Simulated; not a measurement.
# AlNH (quartet): a spread of methods, bases and active spaces at scale of all distances = 0.885

Aim: run AlNH (quartet) at one geometry under a spread of methods, basis sets, frozen cores, active spaces and options, and see what each costs and gives.

Program: an electronic-structure code, Gaussian basis. Level of theory: the settings change from run to run. These are calculated values, not measurements.

### 1 The geometry

The geometry derives from a PBE0/def2-TZVP stationary point (not a proven minimum). All distances are scaled together.

3 atoms, charge 0, spin multiplicity 4.

Atoms are counted from 1 here; the program's logs count them from 0.

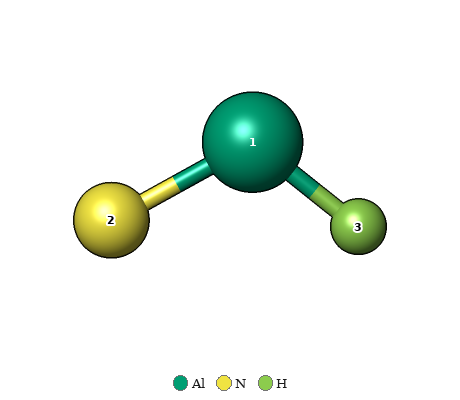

The structure; aluminium teal, nitrogen yellow, hydrogen green; atoms are numbered from 1 in the order of the file.

### 2 CCSD on UHF/6-31G

File in.yaml:

```yaml
crystal:
  periodic: [false, false, false]
  atoms:
    - {symbol: Al, position_ang: [0.000000, -0.092628, 0.546421]}
    - {symbol: N, position_ang: [0.000000, 0.095158, -1.141423]}
    - {symbol: H, position_ang: [0.000000, 1.157201, 1.234491]}
basis:
  gaussian: {orbitals: 6-31G}
magnetization: {spin_polarized: true, initial_magnetization: 3}
correlation: {method: ccsd, electrons: valence, diis_vectors: 12}
output: {forces: true}
```

On the command line:

```console
dft run in.yaml --threads 1 --pin off --events-out ev --progress --plain --max-ram 2393MiB
```

What it wrote, shortened:

```text
Functional definition: HF
  name "HF"
  cite "Fock, Z. Phys. 61, 126 (1930) doi:10.1007/BF01340294"
  parent pbe
[...]
303 factors; integrals over basis functions are off by at most 1.3e-4 eV
[...]
mean field -8075.25438996 eV, -296.7601252268 hartree, gradient 3.3e-6 eV, S^2 3.760141; 13 other end points of the search recorded, 0 dependent functions left out
determinant -8075.25438996 eV, -296.7601252268 hartree, with singles and doubles -8077.79280787 eV, -296.8534103646 hartree
determinant -8074.67964439 eV, -296.7390037167 hartree, with singles and doubles -8077.36550165 eV, -296.8377071508 hartree
determinant -8074.23123437 eV, -296.7225249527 hartree, with singles and doubles -8076.82149329 eV, -296.8177152123 hartree
determinant -8072.77587674 eV, -296.6690415460 hartree, with singles and doubles -8075.62999027 eV, -296.7739282837 hartree
determinant -8075.25438996 eV, -296.7601252268 hartree, with singles and doubles -8077.79763428 eV, -296.8535877320 hartree
determinant -8074.67964439 eV, -296.7390037167 hartree, with singles and doubles -8077.37414666 eV, -296.8380248490 hartree
6 core orbitals not correlated: weight in the atoms' cores, before any rotation towards them, 1.000 or more for the frozen orbitals, at most 0.000 for the correlated occupied ones
reference -8075.25438996 eV, -296.7601252268 hartree; 6, 3 occupied and 12, 15 virtual orbitals, 303 factors
second order -2.03231784 eV of doubles, -0.00000000 eV of singles
cycle   1  -2.54324523 eV  change   -9.0e-7 eV  update   5.0e-6
[...]
cycle   5  -2.54324937 eV  change    4.1e-7 eV  update   2.7e-7
[...]
Total energy: -8077.79763932 eV, -296.8535879173 hartree
Atom 0 at     0.000000    -0.092628     0.546421 Å, force    -0.000000    -4.195573     5.599685 eV/Å
Atom 1 at     0.000000     0.095158    -1.141423 Å, force     0.000000     0.856786    -7.391272 eV/Å
Atom 2 at     0.000000     1.157201     1.234491 Å, force    -0.000000     3.338787     1.791587 eV/Å
Dipole moment:     0.000000    -0.155214     0.350563 e Å
```

Run time: 1.2 s. Hardware: 1 thread of Arm Neoverse V1, shared host.

From the report: ⟨S²⟩ of the determinant 3.760 (pure quartet: 3.75); correlation -2.5432 eV; T1 0.029; largest double amplitude 0.04.

### 3 CASCI(11,8)/6-31G

File in.yaml:

```yaml
crystal:
  periodic: [false, false, false]
  atoms:
    - {symbol: Al, position_ang: [0.000000, -0.092628, 0.546421]}
    - {symbol: N, position_ang: [0.000000, 0.095158, -1.141423]}
    - {symbol: H, position_ang: [0.000000, 1.157201, 1.234491]}
basis:
  gaussian: {orbitals: 6-31G, fitting: {mean_field: def2-universal-jkfit}}
magnetization: {spin_polarized: false, initial_magnetization: 3}
hamiltonian: {pseudopotentials: {relativity: scalar}}
correlation: {active_space: {window: {electrons: 11, orbitals: 8}, fixed_orbitals: true}}
scf: {lower_state_search: off}
output: {forces: true}
```

Same command.

What it wrote, shortened:

```text
Functional definition: HF
  name "HF"
  cite "Fock, Z. Phys. 61, 126 (1930) doi:10.1007/BF01340294"
  parent pbe
[...]
223 factors; integrals over basis functions are off by at most 6.9e-2 eV
[...]
mean field -8086.71114294 eV, -297.1811531332 hartree, gradient 9.6e-7 eV, S^2 3.750000; 0 other end points of the search recorded, 0 dependent functions left out
reference -8086.71114294 eV, -297.1811531332 hartree; 12, 9 occupied and 12, 15 virtual orbitals, 223 factors
state -8086.78877188 eV, -297.1840059442 hartree
[...]
Total energy: -8086.78877188 eV, -297.1840059442 hartree
Relativity: scalar
Atom 0 at     0.000000    -0.092628     0.546421 Å, force     0.000000    -3.815210     5.391953 eV/Å
Atom 1 at     0.000000     0.095158    -1.141423 Å, force    -0.000000     0.757406    -7.122707 eV/Å
Atom 2 at     0.000000     1.157201     1.234491 Å, force    -0.000000     3.057804     1.730754 eV/Å
Dipole moment:    -0.000000    -0.196889     0.430334 e Å
Checks for a lower state left out: starts, cluster_reference, orbital_swaps, neighbouring_geometries, increment
```

Run time: 0.18 s. Hardware: 1 thread of Arm Neoverse V1, shared host.

From the report: 280 determinants; active occupations 2.00, 2.00, 2.00, 2.00, 1.00, 1.00, 1.00, 0.01.

### 4 MP2 on ROHF/6-31G

File in.yaml:

```yaml
crystal:
  periodic: [false, false, false]
  atoms:
    - {symbol: Al, position_ang: [0.000000, -0.092628, 0.546421]}
    - {symbol: N, position_ang: [0.000000, 0.095158, -1.141423]}
    - {symbol: H, position_ang: [0.000000, 1.157201, 1.234491]}
basis:
  gaussian: {orbitals: 6-31G}
magnetization: {spin_polarized: false, initial_magnetization: 3}
correlation: {method: mp2, electrons: all}
scf: {lower_state_search: light}
output: {forces: true}
```

The command is unchanged.

What it wrote, shortened:

```text
Functional definition: HF
  name "HF"
  cite "Fock, Z. Phys. 61, 126 (1930) doi:10.1007/BF01340294"
  parent pbe
[...]
303 factors; integrals over basis functions are off by at most 1.3e-4 eV
[...]
mean field -8075.16646087 eV, -296.7568938926 hartree, gradient 1.4e-6 eV, S^2 3.750000; 9 other end points of the search recorded, 0 dependent functions left out
[...]
reference -8075.16646087 eV, -296.7568938926 hartree; 12, 9 occupied and 12, 15 virtual orbitals, 303 factors
second order -2.16321480 eV of doubles, -0.04687173 eV of singles
[...]
Total energy: -8077.37654741 eV, -296.8381130748 hartree
Atom 0 at     0.000000    -0.092628     0.546421 Å, force     0.000000    -4.006901     5.631361 eV/Å
Atom 1 at     0.000000     0.095158    -1.141423 Å, force    -0.000000     0.813096    -7.404052 eV/Å
Atom 2 at     0.000000     1.157201     1.234491 Å, force     0.000000     3.193805     1.772691 eV/Å
Dipole moment:    -0.000000    -0.173680     0.373642 e Å
```

Run time: 0.57 s. Hardware: 1 thread of Arm Neoverse V1, shared host.

### 5 CCSD(T) on UHF/6-31G*

Changes to in.yaml since step 4:

```diff
@@ -7,5 +7,5 @@
 basis:
-  gaussian: {orbitals: 6-31G}
-magnetization: {spin_polarized: false, initial_magnetization: 3}
-correlation: {method: mp2, electrons: all}
+  gaussian: {orbitals: "6-31G*"}
+magnetization: {spin_polarized: true, initial_magnetization: 3}
+correlation: {method: ccsd_t, electrons: outside_noble_gas, diis_vectors: 2}
 scf: {lower_state_search: light}
```

Same command.

What it wrote, shortened:

```text
Functional definition: HF
  name "HF"
  cite "Fock, Z. Phys. 61, 126 (1930) doi:10.1007/BF01340294"
  parent pbe
[...]
332 factors; integrals over basis functions are off by at most 7.2e-4 eV
[...]
mean field -8076.57174027 eV, -296.8085369580 hartree, gradient 5.1e-6 eV, S^2 3.760918; 12 other end points of the search recorded, 0 dependent functions left out
determinant -8076.57174027 eV, -296.8085369580 hartree, with singles and doubles -8080.85464996 eV, -296.9659309861 hartree
determinant -8075.79023602 eV, -296.7798172065 hartree, with singles and doubles -8080.18286132 eV, -296.9412432088 hartree
determinant -8075.38980819 eV, -296.7651017552 hartree, with singles and doubles -8079.75009286 eV, -296.9253392612 hartree
determinant -8073.95526513 eV, -296.7123832701 hartree, with singles and doubles -8078.53163618 eV, -296.8805618041 hartree
6 core orbitals not correlated: weight in the atoms' cores, before any rotation towards them, 1.000 or more for the frozen orbitals, at most 0.000 for the correlated occupied ones
reference -8076.57174027 eV, -296.8085369580 hartree; 6, 3 occupied and 24, 27 virtual orbitals, 332 factors
second order -3.57004875 eV of doubles, -0.00000000 eV of singles
cycle   1  -4.28334101 eV  change   -4.3e-4 eV  update   2.8e-3
[...]
cycle  28  -4.28640321 eV  change    9.4e-8 eV  update   3.4e-7
perturbative correction -0.08521784 eV, -0.0031316979 hartree
[...]
Total energy: -8080.94336133 eV, -296.9691910686 hartree
Atom 0 at     0.000000    -0.092628     0.546421 Å, force    -0.000000    -3.743316     4.026520 eV/Å
Atom 1 at     0.000000     0.095158    -1.141423 Å, force    -0.000000     0.642182    -5.727035 eV/Å
Atom 2 at     0.000000     1.157201     1.234491 Å, force    -0.000000     3.101134     1.700515 eV/Å
Dipole moment:     0.000000    -0.100814     0.261356 e Å
```

Wall time 2.6 s (1 thread of Arm Neoverse V1, shared host).

From the report: ⟨S²⟩ of the determinant 3.761 (pure quartet: 3.75); correlation -4.3716 eV; T1 0.025; largest double amplitude 0.03.

### 6 BCCD on ROHF/def2-mTZVP

File in.yaml:

```yaml
crystal:
  periodic: [false, false, false]
  atoms:
    - {symbol: Al, position_ang: [0.000000, -0.092628, 0.546421]}
    - {symbol: N, position_ang: [0.000000, 0.095158, -1.141423]}
    - {symbol: H, position_ang: [0.000000, 1.157201, 1.234491]}
basis:
  gaussian: {orbitals: def2-mTZVP, point_charges: [{charge: 0.50, position_ang: [2.821, -0.784, -0.796]}]}
magnetization: {spin_polarized: false, initial_magnetization: 3}
correlation: {method: bccd, electrons: outside_noble_gas}
```

The command is unchanged.

What it wrote, shortened:

```text
Functional definition: HF
  name "HF"
  cite "Fock, Z. Phys. 61, 126 (1930) doi:10.1007/BF01340294"
  parent pbe
[...]
382 factors; integrals over basis functions are off by at most 1.1e-3 eV
[...]
mean field -8077.27660989 eV, -296.8344404388 hartree, gradient 6.0e-6 eV, S^2 3.750000; 11 other end points of the search recorded, 0 dependent functions left out
[...]
determinant -8077.27660989 eV, -296.8344404388 hartree, with singles and doubles -8081.86728121 eV, -297.0031444982 hartree
determinant -8076.66068862 eV, -296.8118057497 hartree, with singles and doubles -8081.38985188 eV, -296.9855992937 hartree
determinant -8077.27660989 eV, -296.8344404388 hartree, with singles and doubles -8081.87198815 eV, -297.0033174751 hartree
determinant -8076.66068862 eV, -296.8118057497 hartree, with singles and doubles -8081.39286403 eV, -296.9857099883 hartree
6 core orbitals not correlated: weight in the atoms' cores, before any rotation towards them, 1.000 or more for the frozen orbitals, at most 0.000 for the correlated occupied ones
reference -8077.27660989 eV, -296.8344404388 hartree; 6, 3 occupied and 32, 35 virtual orbitals, 382 factors
second order -3.80587048 eV of doubles, -0.09705703 eV of singles
cycle   1  -4.59218498 eV  change    3.2e-3 eV  update   7.1e-3
[...]
cycle  17  -4.59020210 eV  change    1.3e-6 eV  update   7.0e-6
Total energy: -8081.86681199 eV, -297.0031272545 hartree
```

Run time: 3.2 s. Hardware: 1 thread of Arm Neoverse V1, shared host.

From the report: correlation -4.5902 eV; largest double amplitude 0.03.

### 7 CCSD(T) on ROHF/def2-SVPD

File in.yaml:

```yaml
crystal:
  periodic: [false, false, false]
  atoms:
    - {symbol: Al, position_ang: [0.000000, -0.092628, 0.546421]}
    - {symbol: N, position_ang: [0.000000, 0.095158, -1.141423]}
    - {symbol: H, position_ang: [0.000000, 1.157201, 1.234491]}
basis:
  gaussian: {orbitals: def2-SVPD}
magnetization: {spin_polarized: false, initial_magnetization: 3}
correlation: {method: ccsd_t, electrons: valence}
scf: {lower_state_search: light}
output: {forces: true}
```

Same command.

What it wrote, shortened:

```text
Functional definition: HF
  name "HF"
  cite "Fock, Z. Phys. 61, 126 (1930) doi:10.1007/BF01340294"
  parent pbe
[...]
485 factors; integrals over basis functions are off by at most 8.2e-4 eV
[...]
mean field -8073.57766761 eV, -296.6985068171 hartree, gradient 3.2e-6 eV, S^2 3.750000; 13 other end points of the search recorded, 0 dependent functions left out
[...]
determinant -8073.57766761 eV, -296.6985068171 hartree, with singles and doubles -8078.45852608 eV, -296.8778750576 hartree
determinant -8072.83370580 eV, -296.6711667249 hartree, with singles and doubles -8077.84857898 eV, -296.8554599150 hartree
determinant -8072.45429032 eV, -296.6572234634 hartree, with singles and doubles -8077.44094561 eV, -296.8404796650 hartree
determinant -8070.90045747 eV, -296.6001211594 hartree, with singles and doubles -8076.15746949 eV, -296.7933127875 hartree
6 core orbitals not correlated: weight in the atoms' cores, before any rotation towards them, 1.000 or more for the frozen orbitals, at most 0.000 for the correlated occupied ones
reference -8073.57766761 eV, -296.6985068171 hartree; 6, 3 occupied and 40, 43 virtual orbitals, 485 factors
second order -4.02215349 eV of doubles, -0.10133397 eV of singles
cycle   1  -4.87860397 eV  change   -2.1e-1 eV  update   2.4e-2
[...]
cycle  18  -4.90870031 eV  change    1.4e-7 eV  update   2.6e-7
perturbative correction -0.11704704 eV, -0.0043013992 hartree
[...]
Total energy: -8078.60341495 eV, -296.8831996254 hartree
Atom 0 at     0.000000    -0.092628     0.546421 Å, force     0.000000    -3.483926     4.250343 eV/Å
Atom 1 at     0.000000     0.095158    -1.141423 Å, force    -0.000000     0.634392    -5.839807 eV/Å
Atom 2 at     0.000000     1.157201     1.234491 Å, force    -0.000000     2.849534     1.589464 eV/Å
Dipole moment:    -0.000000    -0.101292     0.224159 e Å
```

It took 6.5 s on 1 thread of Arm Neoverse V1, shared host.

From the report: correlation -5.0257 eV; T1 0.031; largest double amplitude 0.03.

### 8 The runs in one table

Where basis and cores are those of an earlier FCI/6-31G run (-8077.8601 eV), and the state is the same kind, the miss against it is given.

```
                                          level         correlated  functions  energy (eV)  from FCI (meV)    time
                              CCSD on UHF/6-31G            valence         24   -8077.7976            62.4   1.2 s
             CASCI(11,8)/6-31G (relativity set)                            24   -8086.7888                  0.18 s
                              MP2 on ROHF/6-31G                all         24   -8077.3765                  0.57 s
                          CCSD(T) on UHF/6-31G*  outside noble gas         36   -8080.9434                   2.6 s
BCCD on ROHF/def2-mTZVP (beside a point charge)  outside noble gas         44   -8081.8668                   3.2 s
                      CCSD(T) on ROHF/def2-SVPD            valence         52   -8078.6034                   6.5 s
```

### 9 What came out

| quantity | value |
| --- | --- |
| runs | 6 |
| quickest | CASCI(11,8)/6-31G (relativity set), 0.18 s |
| slowest | CCSD(T) on ROHF/def2-SVPD, 6.5 s |

Total energies in different bases, with other cores or another treatment of relativity can't be set against each other. CCSD(T) on ROHF/def2-SVPD took 36 times as long as CASCI(11,8)/6-31G (relativity set); the jobs differ in more than the method.
